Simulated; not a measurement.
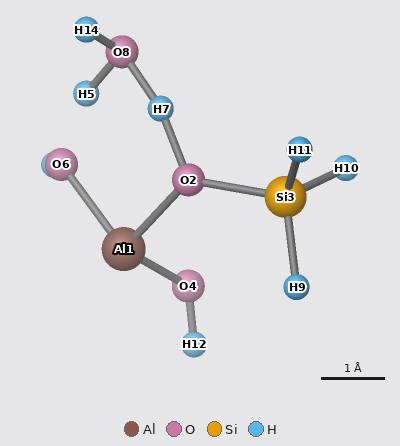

*The input geometry (ball-and-stick view, seen at a tilt; atoms are numbered from 1 in the order of the input). Sticks mark near contacts.*

Bond lengths as drawn: Al–O 1.73 to 1.86 Å, H–O 0.96 to 1.24 Å, H–Si 1.48 to 1.49 Å and O–Si 1.66 Å.

## Single-point calculation, with input and output: AlSiH₈O₄

System: AlSiH₈O₄, multiplicity 2.
Method: UKS r2SCAN0-D4/def2-TZVPP.

The geometry is a transition state. The reaction was set up to form Al1–O6, H5–O8 and O2–H7 and to break Al1–O2, H5–O6 and H7–O8 (atoms counted from 1 in the order of the input); sticks are drawn by distance alone. The geometry comes from this level: PBE0-D4/def2-TZVP.

## Log
```
Functional definition: r2SCAN0
  name "r2SCAN0"
  cite "Bursch, Neugebauer, Ehlert & Grimme, J. Chem. Phys. 156, 134105 (2022) doi:10.1063/5.0086040"
  cite "Furness, Kaplan, Ning, Perdew & Sun, J. Phys. Chem. Lett. 11, 8208 (2020) doi:10.1021/acs.jpclett.0c02405"
  cite "Furness, Kaplan, Ning, Perdew & Sun, J. Phys. Chem. Lett. 11, 9248 (2020) doi:10.1021/acs.jpclett.0c03077"
  parent r2scan
  parameter a = 0.25
  parameter k0 = 0.174
  parameter k1 = 0.065
  parameter a1 = 4.9479
  exchange = (1 - a)*r2scan_x(k0 = k0, k1 = k1, a1 = a1) + a*exact_x
  correlation = r2scan_c
1667 factors; their error is unknown
mean field evaluation 1: about -22780.6156 eV, gradient 6.6e1 eV
mean field evaluation 2: about -22758.4112 eV, gradient 1.0e2 eV
mean field evaluation 4: about -22794.5087 eV, gradient 6.0e0 eV
mean field evaluation 8: about -22794.6244 eV, gradient 1.9e-1 eV
mean field evaluation 16: about -22794.6680 eV, gradient 5.8e-4 eV
mean field -22794.66800185 eV, -837.6885982871 hartree, gradient 7.8e-5 eV, S^2 0.751389; 0 other end points of the search recorded, 0 dependent functions left out
reference -22794.66801721 eV, -837.6885988515 hartree; 34, 33 occupied and 286, 287 virtual orbitals, 1667 factors
Total energy: -22794.75912157 eV, -837.6919468751 hartree
```

This output came from the following input.

## Input file
```yaml
crystal:
  periodic: [false, false, false]
  atoms:
    - {symbol: Al, position_ang: [-1.420810, -0.120862, 0.482252]}
    - {symbol: O, position_ang: [0.230842, -0.631517, -0.200462]}
    - {symbol: Si, position_ang: [0.590252, -0.960249, -1.786727]}
    - {symbol: O, position_ang: [-2.080846, 1.006867, -0.644207]}
    - {symbol: H, position_ang: [0.612912, 0.688916, 1.837984]}
    - {symbol: O, position_ang: [-0.710646, 0.805929, 1.881499]}
    - {symbol: H, position_ang: [1.088905, -0.214805, 0.586978]}
    - {symbol: O, position_ang: [1.602512, 0.351665, 1.476405]}
    - {symbol: H, position_ang: [-0.579788, -1.620499, -2.414012]}
    - {symbol: H, position_ang: [0.933423, 0.280128, -2.523737]}
    - {symbol: H, position_ang: [1.758967, -1.877802, -1.809711]}
    - {symbol: H, position_ang: [-2.948702, 0.869362, -1.020074]}
    - {symbol: H, position_ang: [-1.068669, 1.684464, 2.026735]}
    - {symbol: H, position_ang: [1.991647, -0.261596, 2.106978]}
basis:
  gaussian: {orbitals: def2-TZVPP}
magnetization: {spin_polarized: true, initial_magnetization: 1}
hamiltonian: {xc: {name: r2SCAN0}, dispersion: d4}
```

Launched with:
```bash
dft run in.yaml --threads 4 --pin off --events-out ev --progress --plain --max-ram 46080MiB --backend cuda --devices 0, --max-vram 37GiB
```

## Results in brief

- outcome: converged
- total energy: −22794.7591 eV
- mean-field energy: −22794.6680 eV
- dispersion energy: −0.0911 eV
- ⟨S²⟩: 0.751
- SCF solution under orbital rotations: stable
- hardware: 4 CPU threads and a GPU, shared host
- wall time: 2.2 s (CPU time 4 s)
- peak memory: 1 GiB

Hardware used: one NVIDIA H100 GPU, with 4 threads of AMD EPYC 7R13. The machine and GPU were shared with other jobs. The program was a development build.
